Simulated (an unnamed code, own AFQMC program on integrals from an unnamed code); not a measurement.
# Si2 (singlet): AFQMC on the coupled-cluster ladder at distance Si1–Si2 = 2.286 Å, 6-31G, part 2 of 3

unnamed code, Gaussian basis, and an in-house AFQMC program on its integrals; all values are calculated; 6-31G, frozen cores. Earlier steps stand in the parts before.

## 12. B2PLYP (unrestricted)

in.yaml reads:

```yaml
crystal:
  periodic: [false, false, false]
  atoms:
    - {symbol: Si, position_ang: [0.000000, 0.000000, 0.000000]}
    - {symbol: Si, position_ang: [0.000000, 0.000000, 2.286080]}
basis:
  gaussian: {orbitals: 6-31G}
magnetization: {spin_polarized: true, initial_magnetization: 0}
hamiltonian: {xc: {name: B2PLYP}}
correlation: {electrons: outside_noble_gas}
```

On the command line:

```console
$ dft run in.yaml --threads 1 --pin off --events-out ev --progress --plain --max-ram 8192MiB --backend cpu
```

Output, shortened:

```text
Functional definition: B2PLYP
  name "B2PLYP"
  cite "Grimme, J. Chem. Phys. 124, 034108 (2006) doi:10.1063/1.2148954"
  cite "Becke, Phys. Rev. A 38, 3098 (1988) doi:10.1103/PhysRevA.38.3098"
  cite "Lee, Yang & Parr, Phys. Rev. B 37, 785 (1988) doi:10.1103/PhysRevB.37.785"
[...]
280 factors; integrals over basis functions are off by at most 1.3e-4 eV
[...]
mean field -15741.39962732 eV, -578.4857664000 hartree, gradient 1.7e-6 eV, S^2 1.000001; 12 other end points of the search recorded, 0 dependent functions left out
10 core orbitals not correlated: weight in the atoms' cores, before any rotation towards them, 1.000 or more for the frozen orbitals, at most 0.000 for the correlated occupied ones
reference -15741.39973413 eV, -578.4857703254 hartree; 4, 4 occupied and 12, 12 virtual orbitals, 280 factors
second order -2.70953288 eV of doubles, -0.00000000 eV of singles
Total energy: -15742.13130801 eV, -578.5126551695 hartree
```

It took 2.9 s on 1 thread of AMD EPYC 7R13 (Zen 3), shared host; peak memory 1.5 GiB.

From the report: ⟨S²⟩ of the determinant 1.000 (pure singlet: 0.00). The determinant is far from a pure spin state, so its energy mixes those of several spin states (harmless only where they are near-degenerate, as at dissociation).

## 13. Phaseless AFQMC, CISD trial on RHF

It reads the integrals that the CCSD(T) run on this determinant wrote.

On the command line:

```console
$ afqmc ham --method phaseless --trial cisd --walkers 4000 --populations 20 --least-time 60 --time-step 0.005 --steps-per-block 50 --equilibration-blocks 28 --max-blocks 4000 --target-error 0.00017 --factor-cut 1e-05 --seed 3699 --release-times 0.24,0.51,0.99,1.62,2.4 --release-step 0.03 --release-every 3 --taylor-order 6
```

Output:

```text
orbitals 16  electrons 4 4  factors 87 of 280
reference energy -577.60124103 Eh
CCSD correlation -0.14959282 Eh in 14 cycles, weight of the determinant in the CISD state 0.7607
energy of the start -577.750828 Eh
 block  time / (1/Eh)  mean weight  energy / Eh
     1     0.250  0.9999  -577.748295
     2     0.500  1.0000  -577.747696
     3     0.750  0.9999  -577.748023
     4     1.000  1.0000  -577.748601
     5     1.250  1.0001  -577.749460
     6     1.500  0.9999  -577.750562
     7     1.750  1.0000  -577.750916
     8     2.000  1.0000  -577.751859
     9     2.250  1.0000  -577.752994
    10     2.500  1.0000  -577.753275
    12     3.000  1.0001  -577.756235
    23     5.750  1.0000  -577.759314
    34     8.500  1.0000  -577.757857
    45    11.250  1.0000  -577.758143
    56    14.000  1.0002  -577.759162
    67    16.750  1.0001  -577.759492
    78    19.500  1.0002  -577.757298
    89    22.250  1.0000  -577.758153
   100    25.000  1.0001  -577.756378
   111    27.750  1.0002  -577.757088
   122    30.500  1.0000  -577.760462
   133    33.250  1.0001  -577.759183
   144    36.000  1.0002  -577.757238
   155    38.750  1.0001  -577.759408
   166    41.500  1.0000  -577.757004
   177    44.250  1.0001  -577.757879
   188    47.000  1.0002  -577.755982
   199    49.750  1.0002  -577.759126
   210    52.500  0.9999  -577.759064
   221    55.250  1.0000  -577.757046
   232    58.000  1.0001  -577.757147
   243    60.750  1.0000  -577.758594
   254    63.500  1.0001  -577.757758
   265    66.250  1.0001  -577.757024
   276    69.000  1.0001  -577.759888
   287    71.750  0.9997  -577.758932
   298    74.500  1.0002  -577.759749
   309    77.250  1.0000  -577.757394
   320    80.000  1.0002  -577.756050
   331    82.750  1.0000  -577.756625
   342    85.500  1.0001  -577.757694
   353    88.250  0.9999  -577.757525
   364    91.000  0.9999  -577.758550
   375    93.750  1.0000  -577.757085
   386    96.500  0.9998  -577.757811
   397    99.250  1.0001  -577.758811
   408   102.000  1.0001  -577.755921
   419   104.750  1.0003  -577.757528
   430   107.500  1.0000  -577.760671
   441   110.250  0.9997  -577.756827
   452   113.000  1.0001  -577.759307
error from the spread of 20 populations
released: time / (1/Eh)  energy / Eh  error  mean overlap
  0.24  -577.758612  0.000144  1.0006
  0.51  -577.759379  0.000128  1.0004
  0.99  -577.760200  0.000123  1.0007
  1.62  -577.761172  0.000122  1.0037
  2.40  -577.761882  0.000121  1.0053
energy -577.757906 +/- 0.000168 Eh
```

Energy -15721.5935 ± 0.0046 eV. Caveats: constraint bias not in the error; large difference.

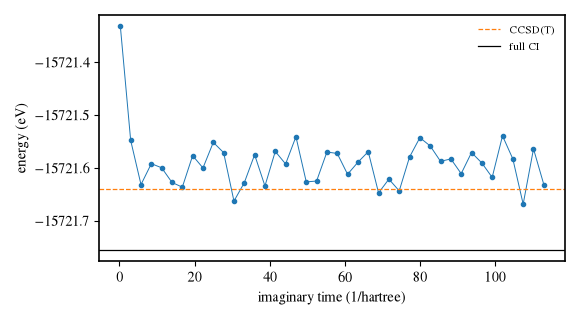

Block energies along the walk.

## 14. Phaseless AFQMC, single-determinant trial on RHF

It reads the integrals that the CCSD(T) run on this determinant wrote.

On the command line:

```console
$ afqmc ham --method phaseless --trial hf --walkers 4000 --populations 20 --least-time 40 --time-step 0.005 --steps-per-block 20 --equilibration-blocks 112 --max-blocks 4000 --target-error 0.0008500000000000001 --factor-cut 1e-05 --seed 7870 --taylor-order 6
```

Output:

```text
orbitals 16  electrons 4 4  factors 87 of 280
reference energy -577.60124103 Eh
CCSD correlation -0.14959282 Eh in 14 cycles, weight of the determinant in the CISD state 0.7607
energy of the start -577.601241 Eh
 block  time / (1/Eh)  mean weight  energy / Eh
     1     0.100  1.0002  -577.613553
     2     0.200  1.0004  -577.625049
     3     0.300  1.0005  -577.634279
     4     0.400  1.0005  -577.643932
     5     0.500  1.0006  -577.651892
     6     0.600  1.0005  -577.659640
     7     0.700  1.0003  -577.666731
     8     0.800  1.0003  -577.673201
     9     0.900  1.0002  -577.679759
    10     1.000  1.0003  -577.686190
    15     1.500  1.0001  -577.706669
    22     2.200  0.9999  -577.720447
    29     2.900  1.0001  -577.732264
    36     3.600  1.0000  -577.733204
    43     4.300  1.0001  -577.742899
    50     5.000  0.9998  -577.736338
    57     5.700  0.9999  -577.735395
    64     6.400  1.0000  -577.739177
    71     7.100  1.0000  -577.749348
    78     7.800  1.0001  -577.745124
    85     8.500  1.0000  -577.751164
    92     9.200  1.0000  -577.745591
    99     9.900  1.0001  -577.743991
   106    10.600  0.9999  -577.750680
   113    11.300  0.9999  -577.740828
   120    12.000  0.9998  -577.748427
   127    12.700  1.0000  -577.742226
   134    13.400  1.0000  -577.740152
   141    14.100  1.0001  -577.738198
   148    14.800  0.9999  -577.744064
   155    15.500  1.0000  -577.743801
   162    16.200  1.0000  -577.742090
   169    16.900  1.0000  -577.733489
   176    17.600  0.9998  -577.737516
   183    18.300  0.9999  -577.740708
   190    19.000  1.0000  -577.737334
   197    19.700  0.9999  -577.740189
   204    20.400  1.0000  -577.745178
   211    21.100  1.0001  -577.746516
   218    21.800  1.0000  -577.739671
   225    22.500  1.0002  -577.745269
   232    23.200  1.0000  -577.746415
   239    23.900  1.0000  -577.742901
   246    24.600  1.0001  -577.741737
   253    25.300  1.0000  -577.739143
   260    26.000  1.0000  -577.742569
   267    26.700  1.0000  -577.741628
   274    27.400  1.0001  -577.743038
   281    28.100  0.9998  -577.747928
error from the spread of 20 populations
energy -577.742328 +/- 0.000796 Eh
```

Energy -15721.1696 ± 0.0217 eV. Caveats: constraint bias not in the error; large difference.

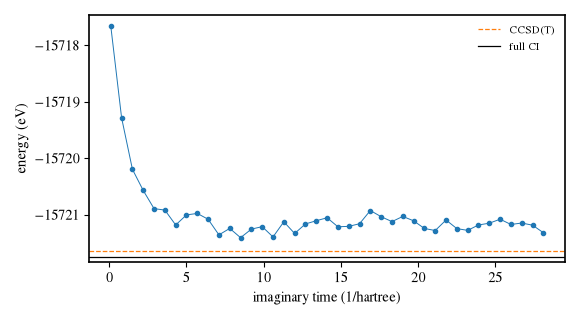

Block energies along the walk.

## 15. Free-projection AFQMC, CID trial on RHF (settings varied)

It reads the integrals that the CCSD(T) run on this determinant wrote.

On the command line:

```console
$ afqmc ham --method free --trial cid --walkers 50 --time-step 0.08 --max-blocks 120 --target-error 0.00068 --factor-cut 1e-05 --seed 3911 --times 0.0,0.48,0.96,2.0,3.04,4.0 --taylor-order 8
```

Output:

```text
orbitals 16  electrons 4 4  factors 87 of 280
reference energy -577.60124103 Eh
CCSD correlation -0.14959282 Eh in 14 cycles, weight of the determinant in the CISD state 0.7607
repeat  energy at the last time / Eh  error
    10  -577.765919  0.002283
    20  -577.763668  0.001850
    30  -577.762896  0.001512
    40  -577.762333  0.001286
    50  -577.762761  0.001098
    60  -577.762962  0.000991
    70  -577.762659  0.000926
    80  -577.762096  0.000836
    90  -577.762036  0.000816
   100  -577.762314  0.000767
   110  -577.762352  0.000716
   120  -577.762308  0.000684
time / (1/Eh)  energy / Eh  error  mean overlap
  0.00  -577.751635  0.000735  1.2992
  0.48  -577.756269  0.000673  1.3015
  0.96  -577.757972  0.000653  1.3155
  2.00  -577.761809  0.000675  1.3301
  3.04  -577.761701  0.000709  1.3251
  4.00  -577.762308  0.000684  1.3468
energy -577.762308 +/- 0.000684 Eh
```

Hardware: 1 × NVIDIA H100 80GB HBM3 with 2 threads of AMD EPYC 7R13 (Zen 3), shared host.

Energy -15721.7133 ± 0.0186 eV. Caveats: remainder of the start not in the error; large difference.

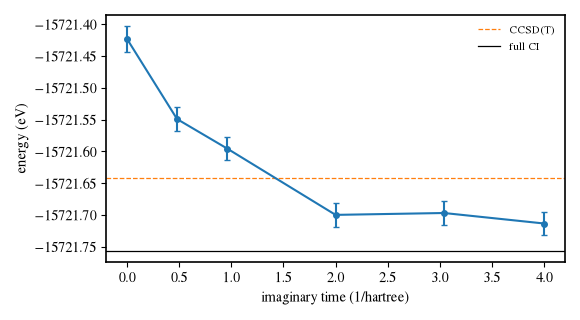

Energy against projection time, with error bars.

## 16. Phaseless AFQMC, first-order trial on RHF (settings varied)

It reads the integrals that the CCSD(T) run on this determinant wrote.

On the command line:

```console
$ afqmc ham --method phaseless --trial mp1 --walkers 80 --populations 1 --least-time 40 --time-step 0.005 --steps-per-block 50 --equilibration-blocks 12 --max-blocks 240 --target-error 0.00068 --factor-cut 1e-05 --seed 60 --taylor-order 4
```

Output:

```text
orbitals 16  electrons 4 4  factors 87 of 280
reference energy -577.60124103 Eh
CCSD correlation -0.14959282 Eh in 14 cycles, weight of the determinant in the CISD state 0.7607
energy of the start -577.737663 Eh
 block  time / (1/Eh)  mean weight  energy / Eh
     1     0.250  0.9997  -577.735042
     2     0.500  0.9994  -577.738218
     3     0.750  1.0007  -577.736983
     4     1.000  1.0001  -577.740529
     5     1.250  1.0000  -577.739191
     6     1.500  1.0000  -577.740323
     7     1.750  0.9997  -577.742061
     8     2.000  1.0007  -577.744850
     9     2.250  0.9998  -577.745104
    10     2.500  0.9992  -577.743361
    13     3.250  1.0007  -577.750773
    19     4.750  0.9997  -577.742852
    25     6.250  0.9996  -577.751584
    31     7.750  0.9999  -577.745547
    37     9.250  0.9993  -577.755695
    43    10.750  1.0005  -577.753654
    49    12.250  1.0002  -577.746200
    55    13.750  1.0007  -577.746553
    61    15.250  1.0000  -577.746909
    67    16.750  0.9996  -577.756120
    73    18.250  0.9990  -577.755242
    79    19.750  1.0003  -577.819456
    85    21.250  0.9994  -577.752309
    91    22.750  1.0005  -577.762011
    97    24.250  1.0014  -577.750523
   103    25.750  0.9994  -577.740132
   109    27.250  1.0002  -577.748089
   115    28.750  0.9990  -577.741890
   121    30.250  0.9996  -577.737794
   127    31.750  1.0000  -577.759444
   133    33.250  1.0005  -577.757099
   139    34.750  0.9996  -577.758304
   145    36.250  1.0004  -577.756449
   151    37.750  0.9995  -577.748553
   157    39.250  0.9993  -577.754640
   163    40.750  1.0009  -577.746525
   169    42.250  1.0009  -577.753923
   175    43.750  0.9998  -577.756139
   181    45.250  1.0018  -577.757530
   187    46.750  1.0011  -577.777508
   193    48.250  1.0001  -577.744930
   199    49.750  1.0002  -577.750544
   205    51.250  0.9998  -577.755041
   211    52.750  1.0004  -577.760011
   217    54.250  0.9999  -577.751169
   223    55.750  1.0008  -577.754722
   229    57.250  0.9996  -577.748179
   235    58.750  1.0017  -577.768358
   241    60.250  0.9996  -577.758845
   247    61.750  0.9999  -577.763262
blocks merged  error / Eh  count
     1  0.000597  240
     2  0.000772  120
     4  0.001000  60
     8  0.001270  30
    16  0.001513  15
energy -577.754841 +/- 0.001270 Eh
```

Energy -15721.5101 ± 0.0346 eV. The run doesn't count as converged. Caveats: constraint bias not in the error; error not settled; error above the target; large difference.

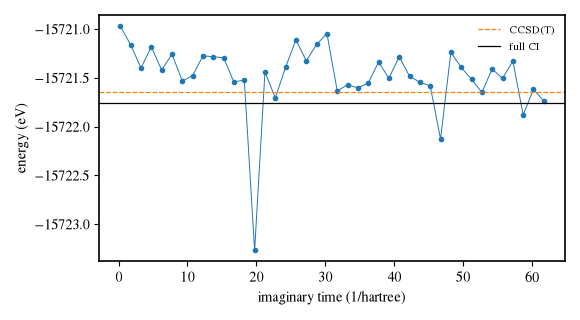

Block energies along the walk.

## 17. UHF

Edit in.yaml of step 12 so:

```diff
@@ -8,3 +8,3 @@
 magnetization: {spin_polarized: true, initial_magnetization: 0}
-hamiltonian: {xc: {name: B2PLYP}}
-correlation: {electrons: outside_noble_gas}
+hamiltonian: {xc: hf}
+output: {orbitals: {seedname: orbitals}}
```

On the command line:

```console
$ dft run in.yaml --threads 1 --pin off --events-out ev --progress --plain --max-ram 24576MiB --backend cuda --devices 0, --max-vram 18GiB
```

Output, shortened:

```text
Functional definition: HF
  name "HF"
  cite "Fock, Z. Phys. 61, 126 (1930) doi:10.1007/BF01340294"
  parent pbe
[...]
280 factors; integrals over basis functions are off by at most 1.3e-4 eV
[...]
mean field -15719.43382115 eV, -577.6785379124 hartree, gradient 6.3e-6 eV, S^2 1.626582; 10 other end points of the search recorded, 0 dependent functions left out
reference -15719.43382115 eV, -577.6785379124 hartree; 14, 14 occupied and 12, 12 virtual orbitals, 280 factors
Total energy: -15719.43382115 eV, -577.6785379124 hartree
```

It took 4.6 s on 1 × NVIDIA H100 80GB HBM3 with 1 thread of AMD EPYC 7R13 (Zen 3), shared host; peak host memory 1.5 GiB.

From the report: ⟨S²⟩ of the determinant 1.627 (pure singlet: 0.00). The determinant is far from a pure spin state, so its energy mixes those of several spin states (harmless only where they are near-degenerate, as at dissociation).

## 18. CCSD(T) on UHF

Edit in.yaml of step 17 so:

```diff
@@ -8,3 +8,2 @@
 magnetization: {spin_polarized: true, initial_magnetization: 0}
-hamiltonian: {xc: hf}
-output: {orbitals: {seedname: orbitals}}
+correlation: {method: ccsd_t, electrons: outside_noble_gas, hamiltonian_folder: ham}
```

The command is unchanged.

Output, shortened:

```text
Functional definition: HF
  name "HF"
  cite "Fock, Z. Phys. 61, 126 (1930) doi:10.1007/BF01340294"
  parent pbe
[...]
280 factors; integrals over basis functions are off by at most 1.3e-4 eV
[...]
mean field -15719.43382115 eV, -577.6785379124 hartree, gradient 2.5e-6 eV, S^2 1.626582; 32 other end points of the search recorded, 0 dependent functions left out
determinant -15719.43382115 eV, -577.6785379124 hartree, with singles and doubles -15721.90061223 eV, -577.7691908124 hartree
[...]
reference -15718.98200056 eV, -577.6619338119 hartree; 4, 4 occupied and 12, 12 virtual orbitals, 280 factors
second order -2.43406997 eV of doubles, -0.00000000 eV of singles
cycle   1  -2.95908041 eV  change   -1.4e-6 eV  update   4.6e-6
perturbative correction -0.15385934 eV, -0.0056542266 hartree
WARN: the results are in doubt because among natural orbitals full CI differs from the method by +0.461 eV
Total energy: -15722.09494031 eV, -577.7763322379 hartree
In doubt: among natural orbitals full CI differs from the method by +0.461 eV
```

Run time: 10 s. Hardware: 1 × NVIDIA H100 80GB HBM3 with 1 thread of AMD EPYC 7R13 (Zen 3), shared host; peak host memory 1.5 GiB.

From the report: ⟨S²⟩ of the determinant 1.041 (pure singlet: 0.00); correlation -3.1129 eV; T1 0.021; largest double amplitude 0.20. The determinant is far from a pure spin state, so its energy mixes those of several spin states (harmless only where they are near-degenerate, as at dissociation). The program marks this result as in doubt; its last lines say why.

This run also writes the integrals to the folder ham.

(Part 2 of 3 ends here.)
